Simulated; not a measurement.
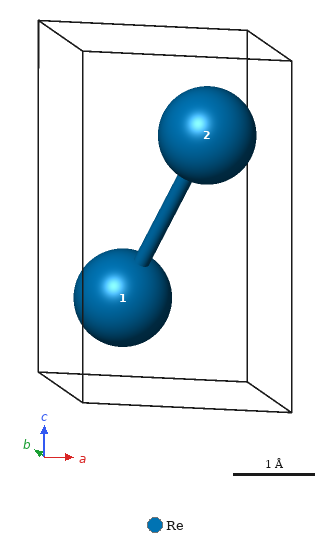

Figure 1. The input geometry (ball-and-stick view of the cell of the calculation, seen slightly off an axis; atoms are numbered from 1 in the order of the input).

Re: geometry relaxation (part 1 of 2)

- system: Re (P6₃/mmc, 2 atoms in the cell)
- method: DFT PBEsol, scalar-relativistic, plane waves, PAW, no spin polarisation

The structure derives from an entry of the Crystallography Open Database. Figures and captions count atoms from 1; the log counts them from 0 in places.

## What the program printed
```
Engine: dft, aarch64-unknown-linux-gnu
Pseudopotentials: kind: paw
Pseudopotential: Re, paw, valence charge 15, recommended cutoff 420 eV (normal), Re.paw
Functional definition: PBEsol
  exchange = pbesol_x
  correlation = pbesol_c
Crystal: 2 atoms, lattice volume = 28.641 Å³
Basis set: ecut = 420 eV, 573 PW (Γ), exchange–correlation on 40×40×60 points (8 copies of the dense FFT grid, shifted against one another)
Bands: 19, of which v1, the nominal top of the filled ones, is band 15 counted from 1 (14 counted from 0)
Symmetry: 24 space group operations
Space group: P63/mmc (ITA 194), of the structure as read, at distance tolerance 3.1e-5 Å
k-points: 222 of 3240
Non-local potential: Re, projectors of the file, l = 0: 3, l = 1: 2, l = 2: 2, l = 3: 1
PAW form: soft (Blöchl's): semilocal exchange-correlation on the pseudo side does not see the compensation charge
PAW frozen core: Re, regenerated for the run's functional, and the local potential with it (the file was generated under x = pbe(κ = 0.804, μ = 0.2195149727645171), c = pbe(β = 0.06672455060314922))
PAW one-centre angular grid: Re, 590 points (default); XC on 64 Gauss nodes
Initial density: superposition of atomic densities (neutral atoms: chi_scale 0, normalization atom), corrected by the library's trained network
Initial wavefunctions: pseudopotential atomic-orbital guess
Functional: x = pbesol(κ = 0.804, μ = 0.12345679012345678), c = pbesol(β = 0.046)
SCF iter   1: F=—  HF=-21474.510220 eV  |F-HF|=—  |Δ(HF+E_count)|=         —  Δρ=8.20e-3  dr2=5.71e-3  ethr=1.77e-3  ⟨swp⟩=5.2  Hψ=18981  notcnv=0
preconditioner: auto → none  [metal: Δε(μ)=0.016 eV  Ē_g=6.332 eV  σ=0.100 eV  W_gap=0.04  n_scr=8 (ndim 8)  ℏωp=26.0 eV  f_vac=0.000  D(μ)=1.61/eV (n_scr^D=22)  sad-step TF]
SCF iter   2: F=—  HF=-21474.511568 eV  |F-HF|=—  |Δ(HF+E_count)|=   1.35e-3  Δρ=4.82e-3  dr2=2.11e-3  ethr=1.90e-5  ⟨swp⟩=1.4  Hψ=6318  notcnv=0
SCF iter   3: F=—  HF=-21474.512075 eV  |F-HF|=—  |Δ(HF+E_count)|=   5.07e-4  Δρ=2.78e-4  dr2=1.03e-5  ethr=7.03e-6  ⟨swp⟩=1.2  Hψ=4508  notcnv=0
SCF iter   4: F=—  HF=-21474.512029 eV  |F-HF|=—  |Δ(HF+E_count)|=   4.64e-5  Δρ=8.78e-5  dr2=7.37e-7  ethr=3.43e-8  ⟨swp⟩=2.0  Hψ=7335  notcnv=0
iter 5 did not close the SCF: its close was put off for the readings that it lacked (scf_convergence_deferred on its scf_iter line)
SCF iter   5: F=-21474.512029 eV  HF=-21474.512029 eV  |F-HF|=7.72e-9  |Δ(HF+E_count)|=   1.32e-7  Δρ=2.60e-5  dr2=6.25e-8  ethr=2.46e-9  ⟨swp⟩=2.0  Hψ=5688  notcnv=0
SCF iter   6: F=-21474.512029 eV  HF=-21474.512029 eV  |F-HF|=6.58e-10  |Δ(HF+E_count)|=   4.23e-9  Δρ=4.91e-6  dr2=1.98e-9  ethr=2.08e-10  ⟨swp⟩=5.0  Hψ=24100  notcnv=0
SCF 1 converged in 6 iterations: F = -21474.512029 eV  dr2 = 1.98e-9
  greatest PAW one-centre occupation: 0.999 electrons in one spin orbital (limit 2), on the Re atom at site 1 (counted from 0), in its partial waves of l = 0
relax step   1: F+E_penalty+E_count = -21474.51202870 eV  Δ(F+E_penalty+E_count) = +0.000e0 eV  max|allowed force component| = 1.457e-16 eV/Å  Δτ_max = 0.0000 Å  P = +6.690 GPa  Ω = 28.641 Å³  (6 SCF iters, dr2 threshold 1.00e-7 eV, accepted)
Crystal: 2 atoms, lattice volume = 28.709 Å³
Initial density: handed on by an earlier stage of this run
Initial wavefunctions: those handed on with the density
iter 1 solved again at ethr=5.00e-9 eV; its pass at ethr=3.10e-3 eV (dr2=1.50e-6 eV) is discarded
SCF iter   1: F=—  HF=-21474.514625 eV  |F-HF|=—  |Δ(HF+E_count)|=         —  Δρ=1.10e-4  dr2=1.79e-6  ethr=5.00e-9  ⟨swp⟩=3.5  Hψ=24398  notcnv=0
preconditioner: auto → none  [metal: Δε(μ)=0.008 eV  Ē_g=6.316 eV  σ=0.100 eV  W_gap=0.02  n_scr=8 (ndim 8)  ℏωp=25.9 eV  f_vac=0.000  D(μ)=1.63/eV (n_scr^D=22)]
SCF iter   2: F=—  HF=-21474.514584 eV  |F-HF|=—  |Δ(HF+E_count)|=   4.15e-5  Δρ=4.55e-5  dr2=2.04e-7  ethr=5.00e-9  ⟨swp⟩=2.5  Hψ=5761  notcnv=0
iter 3 did not close the SCF: its close was put off for the readings that it lacked (scf_convergence_deferred on its scf_iter line)
SCF iter   3: F=-21474.514584 eV  HF=-21474.514584 eV  |F-HF|=6.22e-9  |Δ(HF+E_count)|=   1.70e-7  Δρ=7.37e-6  dr2=4.63e-9  ethr=6.80e-10  ⟨swp⟩=1.4  Hψ=4605  notcnv=0
iter 4 did not close the SCF: its close was put off for the readings that it lacked (scf_convergence_deferred on its scf_iter line)
SCF iter   4: F=-21474.514584 eV  HF=-21474.514584 eV  |F-HF|=7.28e-12  |Δ(HF+E_count)|=   6.34e-9  Δρ=4.52e-7  dr2=1.78e-11  ethr=1.54e-11  ⟨swp⟩=2.6  Hψ=6765  notcnv=0
iter 5 did not close the SCF: its close was put off for the readings that it lacked (scf_convergence_deferred on its scf_iter line)
SCF iter   5: F=-21474.514584 eV  HF=-21474.514584 eV  |F-HF|=3.64e-12  |Δ(HF+E_count)|=  3.64e-12  Δρ=9.53e-8  dr2=7.61e-13  ethr=1.00e-12  ⟨swp⟩=1.0  Hψ=4218  notcnv=0
iter 6 did not close the SCF: its close was put off for the readings that it lacked (scf_convergence_deferred on its scf_iter line)
SCF iter   6: F=-21474.514584 eV  HF=-21474.514584 eV  |F-HF|=3.64e-12  |Δ(HF+E_count)|=  3.64e-12  Δρ=2.36e-8  dr2=1.10e-13  ethr=1.00e-12  ⟨swp⟩=1.0  Hψ=4218  notcnv=0
SCF iter   7: F=-21474.514584 eV  HF=-21474.514584 eV  |F-HF|=0.00e0  |Δ(HF+E_count)|=  7.28e-12  Δρ=2.34e-9  dr2=5.29e-16  ethr=1.00e-12  ⟨swp⟩=3.0  Hψ=14266  notcnv=0
SCF 2 converged in 7 iterations: F = -21474.514584 eV  dr2 = 5.29e-16
relax step   2: F+E_penalty+E_count = -21474.51458414 eV  Δ(F+E_penalty+E_count) = -2.555e-3 eV  max|allowed force component| = 9.252e-18 eV/Å  Δτ_max = 0.0000 Å  P = +5.702 GPa  Ω = 28.709 Å³  energy of the carried Pulay correction = -6.706e-5 eV  (7 SCF iters, dr2 threshold 2.00e-7 eV, rejected (line search))
Crystal: 2 atoms, lattice volume = 28.661 Å³
iter 1 solved again at ethr=2.29e-9 eV; its pass at ethr=3.10e-3 eV (dr2=6.88e-7 eV) is discarded
SCF iter   1: F=—  HF=-21474.512865 eV  |F-HF|=—  |Δ(HF+E_count)|=         —  Δρ=7.36e-5  dr2=7.71e-7  ethr=2.29e-9  ⟨swp⟩=3.4  Hψ=24483  notcnv=0
preconditioner: auto → none  [metal: Δε(μ)=0.011 eV  Ē_g=6.329 eV  σ=0.100 eV  W_gap=0.03  n_scr=8 (ndim 8)  ℏωp=26.0 eV  f_vac=0.000  D(μ)=1.62/eV (n_scr^D=22)]
SCF iter   2: F=—  HF=-21474.512824 eV  |F-HF|=—  |Δ(HF+E_count)|=   4.14e-5  Δρ=3.15e-5  dr2=9.60e-8  ethr=2.29e-9  ⟨swp⟩=2.2  Hψ=5565  notcnv=0
SCF iter   3: F=—  HF=-21474.512824 eV  |F-HF|=—  |Δ(HF+E_count)|=   8.72e-8  Δρ=4.78e-6  dr2=2.13e-9  ethr=3.20e-10  ⟨swp⟩=1.2  Hψ=4314  notcnv=0
SCF iter   4: F=—  HF=-21474.512824 eV  |F-HF|=—  |Δ(HF+E_count)|=   2.43e-9  Δρ=3.39e-7  dr2=8.86e-12  ethr=7.10e-12  ⟨swp⟩=2.6  Hψ=6946  notcnv=0
iter 5 did not close the SCF: its close was put off for the readings that it lacked (scf_convergence_deferred on its scf_iter line)
SCF iter   5: F=-21474.512824 eV  HF=-21474.512824 eV  |F-HF|=1.09e-11  |Δ(HF+E_count)|=  1.82e-11  Δρ=7.12e-8  dr2=3.16e-13  ethr=1.00e-12  ⟨swp⟩=1.0  Hψ=4218  notcnv=0
iter 6 did not close the SCF: its close was put off for the readings that it lacked (scf_convergence_deferred on its scf_iter line)
SCF iter   6: F=-21474.512824 eV  HF=-21474.512824 eV  |F-HF|=0.00e0  |Δ(HF+E_count)|=  7.28e-12  Δρ=1.15e-8  dr2=2.82e-14  ethr=1.00e-12  ⟨swp⟩=1.0  Hψ=4218  notcnv=0
iter 7 did not close the SCF: its close was put off for the readings that it lacked (scf_convergence_deferred on its scf_iter line)
SCF iter   7: F=-21474.512824 eV  HF=-21474.512824 eV  |F-HF|=3.64e-12  |Δ(HF+E_count)|=  3.64e-12  Δρ=1.83e-9  dr2=5.58e-16  ethr=1.00e-12  ⟨swp⟩=1.0  Hψ=4218  notcnv=0
iter 8 did not close the SCF: its close was put off for the readings that it lacked (scf_convergence_deferred on its scf_iter line)
SCF iter   8: F=-21474.512824 eV  HF=-21474.512824 eV  |F-HF|=1.09e-11  |Δ(HF+E_count)|=  3.64e-12  Δρ=6.68e-10  dr2=1.17e-16  ethr=1.00e-12  ⟨swp⟩=1.0  Hψ=4218  notcnv=0
SCF iter   9: F=-21474.512824 eV  HF=-21474.512824 eV  |F-HF|=7.28e-12  |Δ(HF+E_count)|=  7.28e-12  Δρ=7.58e-11  dr2=4.31e-19  ethr=1.00e-12  ⟨swp⟩=1.9  Hψ=10359  notcnv=0
SCF 3 converged in 9 iterations: F = -21474.512824 eV  dr2 = 4.31e-19
relax step   3: F+E_penalty+E_count = -21474.51282399 eV  Δ(F+E_penalty+E_count) = -7.953e-4 eV  max|allowed force component| = 3.238e-17 eV/Å  Δτ_max = 0.0000 Å  P = +6.399 GPa  Ω = 28.661 Å³  energy of the carried Pulay correction = -1.972e-5 eV  (9 SCF iters, accepted)
Initial wavefunctions: pseudopotential atomic-orbital guess (no wavefunctions were taken with the density)
iter 1 solved again at ethr=1.99e-8 eV; its pass at ethr=3.10e-3 eV (dr2=5.98e-6 eV) is discarded
SCF iter   1: F=—  HF=-21474.512885 eV  |F-HF|=—  |Δ(HF+E_count)|=         —  Δρ=2.63e-6  dr2=2.86e-10  ethr=1.99e-8  ⟨swp⟩=3.6  Hψ=30269  notcnv=0
eigensolver tolerance schedule: the retry pair's looser diagonalisation over-reported the residual by 20951.34 of it (diagonalisation noise at 0.16 of the residual, at the tolerance the schedule requests for it); recorded, not acted on — ethr = c·dr2/N_el stays at c = 1.0e-1
SCF iter   2: F=—  HF=-21474.512844 eV  |F-HF|=—  |Δ(HF+E_count)|=   4.13e-5  Δρ=1.26e-6  dr2=6.34e-11  ethr=1.00e-12  ⟨swp⟩=2.9  Hψ=8982  notcnv=0
SCF iter   3: F=—  HF=-21474.512844 eV  |F-HF|=—  |Δ(HF+E_count)|=    0.00e0  Δρ=4.09e-7  dr2=5.19e-12  ethr=1.00e-12  ⟨swp⟩=1.0  Hψ=4218  notcnv=0
iter 4 did not close the SCF: its close was put off for the readings that it lacked (scf_convergence_deferred on its scf_iter line)
SCF iter   4: F=-21474.512844 eV  HF=-21474.512844 eV  |F-HF|=1.09e-11  |Δ(HF+E_count)|=    0.00e0  Δρ=5.03e-8  dr2=1.87e-13  ethr=1.00e-12  ⟨swp⟩=1.0  Hψ=4218  notcnv=0
iter 5 did not close the SCF: its close was put off for the readings that it lacked (scf_convergence_deferred on its scf_iter line)
SCF iter   5: F=-21474.512844 eV  HF=-21474.512844 eV  |F-HF|=3.64e-12  |Δ(HF+E_count)|=  1.09e-11  Δρ=9.67e-9  dr2=1.30e-14  ethr=1.00e-12  ⟨swp⟩=1.0  Hψ=4218  notcnv=0
iter 6 did not close the SCF: its close was put off for the readings that it lacked (scf_convergence_deferred on its scf_iter line)
SCF iter   6: F=-21474.512844 eV  HF=-21474.512844 eV  |F-HF|=7.28e-12  |Δ(HF+E_count)|=    0.00e0  Δρ=1.77e-9  dr2=3.04e-16  ethr=1.00e-12  ⟨swp⟩=1.0  Hψ=4218  notcnv=0
iter 7 did not close the SCF: its close was put off for the readings that it lacked (scf_convergence_deferred on its scf_iter line)
SCF iter   7: F=-21474.512844 eV  HF=-21474.512844 eV  |F-HF|=0.00e0  |Δ(HF+E_count)|=  3.64e-12  Δρ=5.56e-10  dr2=3.37e-17  ethr=1.00e-12  ⟨swp⟩=1.0  Hψ=4218  notcnv=0
SCF iter   8: F=-21474.512844 eV  HF=-21474.512844 eV  |F-HF|=2.55e-11  |Δ(HF+E_count)|=  1.09e-11  Δρ=1.42e-10  dr2=1.49e-18  ethr=1.00e-12  ⟨swp⟩=1.4  Hψ=9424  notcnv=0
SCF 4 converged in 8 iterations: F = -21474.512844 eV  dr2 = 1.49e-18
relax step   4: F+E_penalty+E_count = -21474.51284366 eV  Δ(F+E_penalty+E_count) = -1.967e-5 eV  max|allowed force component| = 4.626e-17 eV/Å  Δτ_max = 0.0000 Å  P = +6.399 GPa  Ω = 28.661 Å³  stress off target by 4.51e-3 GPa  SCF on the basis re-selected at this cell (its energy is not comparable with the rows above)  (8 SCF iters)
```

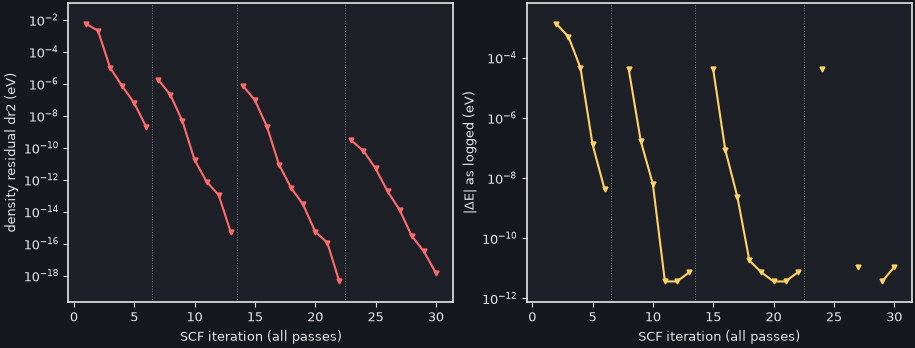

Figure 2. Convergence of the self-consistent field: density residual dr2 and size of the energy change against the SCF iteration. The dotted lines part the SCF passes of the relaxation: geometry steps, rejected trials and re-solves on a re-selected basis. The passes take 6, 7, 9 and 8 iterations.

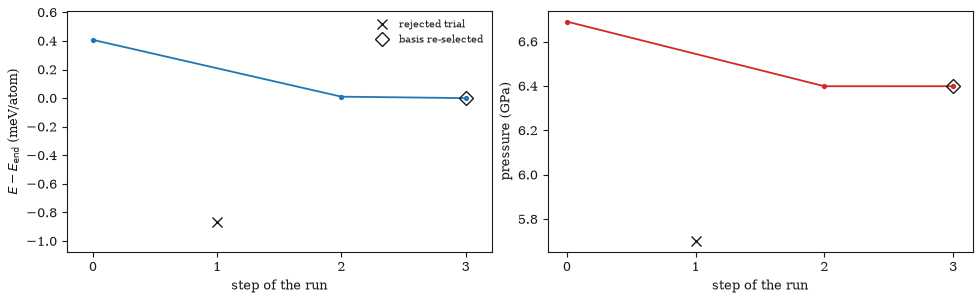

Figure 3. Progress of the relaxation, step by step (the first geometry is step 0 here and step 1 in the log). After 2 geometry steps the energy has fallen by 0.4 meV per atom. With the target pressure of 6.4 GPa, the enthalpy E + pV changes by +0.0 meV per atom. All forces vanish by symmetry, so only the cell relaxes. Pressure: 6.69 GPa at the start and 6.40 GPa at the end. The line search rejected the trial step at point 1 (counted from 0) and went back. The atoms keep their places relative to the cell (all moves are under 0.005 Å). A last SCF at the same geometry on a re-selected plane-wave basis shifts the energy by next to nothing (0.0 meV per atom).

Cost: a run of the PBEsol cell relaxation behind this (2 atoms in its input) took 30 s (wall time) on one thread of Arm Neoverse V1, with a peak memory of 0.39 GiB. Launch command: `dft run input.yaml --threads 1 --pin off --max-ram 2560MiB --backend cpu --events-out ev --progress --plain --runs-dir out`. The host was shared with other jobs. The program was a development build.
